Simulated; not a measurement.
# CH₂BCl₂F: a spread of methods and bases, part 2 of 2

Gaussian basis; the settings change from run to run. The steps go on from the part before.

### Step 7. RPBE/pcseg-2

Options: D3(BJ) with three-body dispersion, relativity set to scalar.

Contents of in.yaml:

```yaml
crystal:
  periodic: [false, false, false]
  atoms:
    - {symbol: F, position_ang: [1.449450, -0.768207, 1.018703]}
    - {symbol: B, position_ang: [0.354910, -0.746885, 0.290076]}
    - {symbol: Cl, position_ang: [-0.248522, -2.263729, -0.333477]}
    - {symbol: C, position_ang: [-0.356747, 0.616135, -0.021174]}
    - {symbol: Cl, position_ang: [0.484675, 1.203791, -1.493443]}
    - {symbol: H, position_ang: [-0.209613, 1.364303, 0.756885]}
    - {symbol: H, position_ang: [-1.412953, 0.526593, -0.263270]}
basis:
  gaussian: {orbitals: pcseg-2}
hamiltonian: {xc: {name: RPBE}, dispersion: d3bjatm, pseudopotentials: {relativity: scalar}}
output: {forces: true}
```

Run with:

```console
$ dft run in.yaml --threads 2 --pin off --events-out ev --progress --plain --max-ram 4352MiB
```

Output:

```text
Functional definition: RPBE
  name "RPBE"
  cite "Hammer, Hansen & Nørskov, Phys. Rev. B 59, 7413 (1999) doi:10.1103/PhysRevB.59.7413"
  cite "Perdew, Burke & Ernzerhof, Phys. Rev. Lett. 77, 3865 (1996) doi:10.1103/PhysRevLett.77.3865"
  parameter kappa = 0.804
  parameter beta = 0.06672455060314922
  exchange = rpbe_x(kappa = kappa, mu = beta*pi^2/3)
  correlation = pbe_c(beta = beta)
1137 factors; their error is unknown
mean field evaluation 1: about -29574.7176 eV, gradient 6.2e1 eV
mean field evaluation 2: about -29558.3376 eV, gradient 9.9e1 eV
mean field evaluation 4: about -29582.8435 eV, gradient 8.1e0 eV
mean field evaluation 8: about -29582.9682 eV, gradient 2.0e-1 eV
mean field evaluation 16: about -29582.9190 eV, gradient 4.6e-4 eV
mean field -29582.91903702 eV, -1087.1522225877 hartree, gradient 3.2e-5 eV, S^2 0.000000; 0 other end points of the search recorded, 0 dependent functions left out
the calculation of the forces begins
reference -29582.91907842 eV, -1087.1522241092 hartree; 28, 28 occupied and 158, 158 virtual orbitals, 1137 factors
Total energy: -29583.81373636 eV, -1087.1851021819 hartree
Relativity: scalar
Atom 0 at     1.449450    -0.768207     1.018703 Å, force     0.698628    -0.004212     0.462219 eV/Å
Atom 1 at     0.354910    -0.746885     0.290076 Å, force    -0.422127     0.145165    -0.304303 eV/Å
Atom 2 at    -0.248522    -2.263729    -0.333477 Å, force    -0.143650    -0.254226    -0.142175 eV/Å
Atom 3 at    -0.356747     0.616135    -0.021174 Å, force    -0.169388    -0.096637     0.197134 eV/Å
Atom 4 at     0.484675     1.203791    -1.493443 Å, force     0.200211     0.083038    -0.309833 eV/Å
Atom 5 at    -0.209613     1.364303     0.756885 Å, force     0.025508     0.142559     0.142138 eV/Å
Atom 6 at    -1.412953     0.526593    -0.263270 Å, force    -0.189182    -0.015686    -0.045180 eV/Å
Dipole moment:    -0.272461     0.118830     0.202516 e Å
```

It took 3.2 s on 2 threads of Arm Neoverse V1, shared host.

Largest force 0.838 eV/Å, dipole 1.73 D.

### Step 8. B2PLYP/aug-cc-pVDZ

Edit in.yaml of step 7 so:

```diff
@@ -11,4 +11,3 @@
 basis:
-  gaussian: {orbitals: pcseg-2}
-hamiltonian: {xc: {name: RPBE}, dispersion: d3bjatm, pseudopotentials: {relativity: scalar}}
-output: {forces: true}
+  gaussian: {orbitals: aug-cc-pVDZ}
+hamiltonian: {xc: {name: B2PLYP}}
```

Same command.

Output:

```text
Functional definition: B2PLYP
  name "B2PLYP"
  cite "Grimme, J. Chem. Phys. 124, 034108 (2006) doi:10.1063/1.2148954"
  cite "Becke, Phys. Rev. A 38, 3098 (1988) doi:10.1103/PhysRevA.38.3098"
  cite "Lee, Yang & Parr, Phys. Rev. B 37, 785 (1988) doi:10.1103/PhysRevB.37.785"
  parameter a = 0.53
  parameter c = 0.27
  exchange = (1 - a)*b88_x + a*exact_x
  correlation = (1 - c)*lyp_c + c*(mp2_os + mp2_ss)
1377 factors; integrals over basis functions are off by at most 7.6e-4 eV
mean field evaluation 1: about -29491.0491 eV, gradient 3.6e1 eV
mean field evaluation 2: about -29491.1217 eV, gradient 3.6e1 eV
mean field evaluation 4: about -29493.8274 eV, gradient 3.3e0 eV
mean field evaluation 8: about -29493.8516 eV, gradient 6.2e-2 eV
mean field evaluation 16: about -29493.8516 eV, gradient 1.9e-5 eV
mean field -29493.85162305 eV, -1083.8790554965 hartree, gradient 4.8e-6 eV, S^2 0.000000; 0 other end points of the search recorded, 0 dependent functions left out
13 core orbitals not correlated: weight in the atoms' cores, before any rotation towards them, 1.000 or more for the frozen orbitals, at most 0.000 for the correlated occupied ones
reference -29493.85181098 eV, -1083.8790624027 hartree; 15, 15 occupied and 113, 113 virtual orbitals, 1377 factors
second order -23.82836343 eV of doubles, -0.00000000 eV of singles
Total energy: -29500.28546911 eV, -1084.1154949779 hartree
```

It took 6 s on 2 threads of Arm Neoverse V1, shared host; peak memory 0.37 GiB.

### Step 9. wB97M-V/6-31G*

Set apart from the defaults: finite nuclei.

Edit in.yaml of step 8 so:

```diff
@@ -11,3 +11,4 @@
 basis:
-  gaussian: {orbitals: aug-cc-pVDZ}
-hamiltonian: {xc: {name: B2PLYP}}
+  gaussian: {orbitals: "6-31G*", nuclear_model: gaussian}
+hamiltonian: {xc: {name: wB97M-V}}
+output: {forces: true}
```

Launched as before.

Output:

```text
Functional definition: wB97M-V
  name "wB97M-V"
  cite "Mardirossian & Head-Gordon, J. Chem. Phys. 144, 214110 (2016) doi:10.1063/1.4952647"
  cite "Becke, J. Chem. Phys. 107, 8554 (1997) doi:10.1063/1.475007"
  cite "Vydrov & Van Voorhis, J. Chem. Phys. 133, 244103 (2010) doi:10.1063/1.3521275"
  # Of w^i u^j: cxij and so on, Table III.
  parameter omega = 0.3/bohr
  parameter cx = 0.15
  parameter cx01 = 1.007
  parameter cx10 = 0.259
  parameter css00 = 0.443
  parameter css04 = -1.437
  parameter css10 = -4.535
  parameter css20 = -3.390
  parameter css43 = 4.278
  parameter cos00 = 1.000
  parameter cos10 = 1.358
  parameter cos20 = 2.924
  parameter cos21 = -8.812
  parameter cos60 = -1.390
  parameter cos61 = 9.142
  parameter b = 6.0
  parameter c = 0.01
  gx(w, u) = 1 - cx + cx01*u + cx10*w
  gss(w, u) = css00 + css04*u^4 + css10*w + css20*w^2 + css43*w^4*u^3
  gos(w, u) = cos00 + cos10*w + (cos20 + cos21*u)*w^2 + (cos60 + cos61*u)*w^6
  exchange = spin_sum(e_x_unif_sr(omega)*gx(b97_w, b97_u_x)) + cx*exact_x_sr(omega) + exact_x_lr(omega)
  correlation = spin_sum(e_c_pw_mod_same_spin*gss(b97_w, b97_u_same))
      + integral(e_c_pw_mod_opposite_spin*gos(b97_w_opposite, b97_u_opposite)) + vv10(b, c)
806 factors; integrals over basis functions are off by at most 9.4e-4 eV
199 factors; integrals over basis functions are off by at most 5.0e-6 eV
mean field evaluation 1: about -29505.5823 eV, gradient 2.8e1 eV
mean field evaluation 2: about -29506.1560 eV, gradient 2.7e1 eV
mean field evaluation 4: about -29507.2142 eV, gradient 1.1e0 eV
mean field evaluation 8: about -29507.2979 eV, gradient 3.9e-2 eV
mean field evaluation 16: about -29507.2979 eV, gradient 1.1e-4 eV
mean field -29507.29787245 eV, -1084.3731960478 hartree, gradient 3.0e-5 eV, S^2 0.000000; 0 other end points of the search recorded, 0 dependent functions left out
the calculation of the forces begins
reference -29507.29790284 eV, -1084.3731971647 hartree; 28, 28 occupied and 59, 59 virtual orbitals, 806 factors
Total energy: -29507.29790284 eV, -1084.3731971647 hartree
Atom 0 at     1.449450    -0.768207     1.018703 Å, force     0.218632     0.007155     0.132028 eV/Å
Atom 1 at     0.354910    -0.746885     0.290076 Å, force    -0.090403     0.047417     0.055553 eV/Å
Atom 2 at    -0.248522    -2.263729    -0.333477 Å, force    -0.083444    -0.199451    -0.096812 eV/Å
Atom 3 at    -0.356747     0.616135    -0.021174 Å, force    -0.083216    -0.016315     0.107913 eV/Å
Atom 4 at     0.484675     1.203791    -1.493443 Å, force     0.160106     0.139413    -0.301863 eV/Å
Atom 5 at    -0.209613     1.364303     0.756885 Å, force    -0.021002     0.023998     0.077312 eV/Å
Atom 6 at    -1.412953     0.526593    -0.263270 Å, force    -0.100674    -0.002217     0.025870 eV/Å
Dipole moment:    -0.252579     0.133119     0.274039 e Å
```

Run time: 8 s. Hardware: 2 threads of Arm Neoverse V1, shared host.

Largest force 0.369 eV/Å, dipole 1.90 D.

### Step 10. CAM-B3LYP/pcseg-2

This run has charge +1, multiplicity 2, coordinates scaled by 1.05.

Contents of in.yaml:

```yaml
crystal:
  periodic: [false, false, false]
  atoms:
    - {symbol: F, position_ang: [1.521922, -0.806617, 1.069638]}
    - {symbol: B, position_ang: [0.372656, -0.784230, 0.304580]}
    - {symbol: Cl, position_ang: [-0.260948, -2.376916, -0.350151]}
    - {symbol: C, position_ang: [-0.374585, 0.646942, -0.022232]}
    - {symbol: Cl, position_ang: [0.508909, 1.263981, -1.568115]}
    - {symbol: H, position_ang: [-0.220093, 1.432518, 0.794729]}
    - {symbol: H, position_ang: [-1.483601, 0.552923, -0.276433]}
basis:
  gaussian: {orbitals: pcseg-2}
total_charge: 1
magnetization: {spin_polarized: true, initial_magnetization: 1}
hamiltonian: {xc: {name: CAM-B3LYP}}
output: {forces: true}
```

Same command.

Output:

```text
Functional definition: CAM-B3LYP
  name "CAM-B3LYP"
  cite "Yanai, Tew & Handy, Chem. Phys. Lett. 393, 51 (2004) doi:10.1016/j.cplett.2004.06.011"
  cite "Iikura, Tsuneda, Yanai & Hirao, J. Chem. Phys. 115, 3540 (2001) doi:10.1063/1.1383587"
  cite "Becke, Phys. Rev. A 38, 3098 (1988) doi:10.1103/PhysRevA.38.3098"
  cite "Lee, Yang & Parr, Phys. Rev. B 37, 785 (1988) doi:10.1103/PhysRevB.37.785"
  cite "Vosko, Wilk & Nusair, Can. J. Phys. 58, 1200 (1980) doi:10.1139/p80-159"
  parameter alpha = 0.19
  parameter beta = 0.46
  parameter omega = 0.33/bohr
  parameter ac = 0.81
  # Exact exchange under (alpha + beta erf(omega r))/r, Becke's under what is left of 1/r.
  exchange = (1 - alpha - beta)*b88_x + beta*b88_x_sr(omega) + alpha*exact_x + beta*exact_x_lr(omega)
  correlation = (1 - ac)*vwn5_c + ac*lyp_c
1143 factors; their error is unknown
244 factors; integrals over basis functions are off by at most 2.4e-5 eV
mean field evaluation 1: about -29493.9279 eV, gradient 4.6e1 eV
mean field evaluation 2: about -29472.5734 eV, gradient 8.6e1 eV
mean field evaluation 4: about -29501.1401 eV, gradient 6.2e0 eV
mean field evaluation 8: about -29501.3741 eV, gradient 2.7e-1 eV
mean field evaluation 16: about -29501.4859 eV, gradient 2.6e-1 eV
mean field evaluation 32: about -29501.4898 eV, gradient 2.7e-5 eV
mean field -29501.48982755 eV, -1084.1597543343 hartree, gradient 3.6e-6 eV, S^2 0.756697; 6 other end points of the search recorded, 0 dependent functions left out
the calculation of the forces begins
reference -29501.48995216 eV, -1084.1597589137 hartree; 28, 27 occupied and 158, 159 virtual orbitals, 1143 factors
Total energy: -29501.48995216 eV, -1084.1597589137 hartree
Atom 0 at     1.521922    -0.806617     1.069638 Å, force    -3.292244     0.475235    -2.126130 eV/Å
Atom 1 at     0.372656    -0.784230     0.304580 Å, force     2.609512    -2.556021     1.211491 eV/Å
Atom 2 at    -0.260948    -2.376916    -0.350151 Å, force     0.665929     2.558259     0.868121 eV/Å
Atom 3 at    -0.374585     0.646942    -0.022232 Å, force    -0.872954     1.595444    -1.091193 eV/Å
Atom 4 at     0.508909     1.263981    -1.568115 Å, force    -1.051172    -0.829038     2.006323 eV/Å
Atom 5 at    -0.220093     1.432518     0.794729 Å, force     0.252396    -1.187977    -1.001875 eV/Å
Atom 6 at    -1.483601     0.552923    -0.276433 Å, force     1.688534    -0.055900     0.133264 eV/Å
Dipole moment:    -0.457118     0.826067    -0.147901 e Å
```

It took 29 s on 2 threads of Arm Neoverse V1, shared host; peak memory 0.86 GiB.

Largest force 3.948 eV/Å, ⟨S²⟩ 0.757.

### Step 11. All runs side by side

```csv
level,charge,multiplicity,geometry,functions,energy (eV),time
wPBEh/6-31G*,0,1,relaxed,87,-29498.344,4.9 s
B3LYP5/STO-3G,0,1,relaxed,35,-29171.517,0.95 s
r2SCAN50/6-31++G**,0,1,relaxed,115,-29505.318,6.5 s
rPW86-PBE/aug-pcseg-2,0,1,scaled,284,-29542.916,18 s
B97/def2-mTZVPP,0,1,"relaxed, point charge",126,-29509.199,3.9 s
RPBE/pcseg-2,0,1,relaxed,186,-29583.814,3.2 s
B2PLYP/aug-cc-pVDZ,0,1,relaxed,141,-29500.285,6 s
wB97M-V/6-31G*,0,1,relaxed,87,-29507.298,8 s
CAM-B3LYP/pcseg-2,1,2,scaled,186,-29501.490,29 s
```

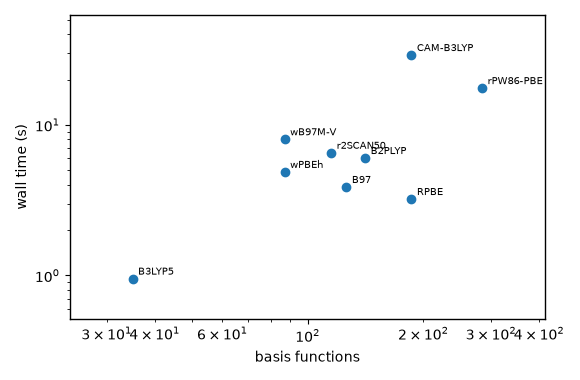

Wall time against the number of basis functions (shared host).

### Step 12. What came out

This closing draws on all 2 parts.

```
                                         quantity                    value
                                             runs                        9
                                         quickest    B3LYP5/STO-3G, 0.95 s
                                          slowest  CAM-B3LYP/pcseg-2, 29 s
spread of total energies, same state and geometry                 412.3 eV
                  dipole, same state and geometry           1.73 to 1.90 D
```

**Reading.** CAM-B3LYP/pcseg-2 took 31 times as long as B3LYP5/STO-3G. The jobs differ in tasks and options as well as level. The totals spread over 412 eV; they can't be compared across methods or bases. Some of these runs are scalar-relativistic and others not, which shifts the totals of all-electron atoms past neon by eV; core potentials, where a basis has them, take the core out of the total altogether. At the PBE0-D4/def2-TZVP geometry and in the same state, runs without warnings or point charges leave forces up to 0.84 eV/Å (RPBE/pcseg-2), against 4.0 eV/Å where the atoms were moved.
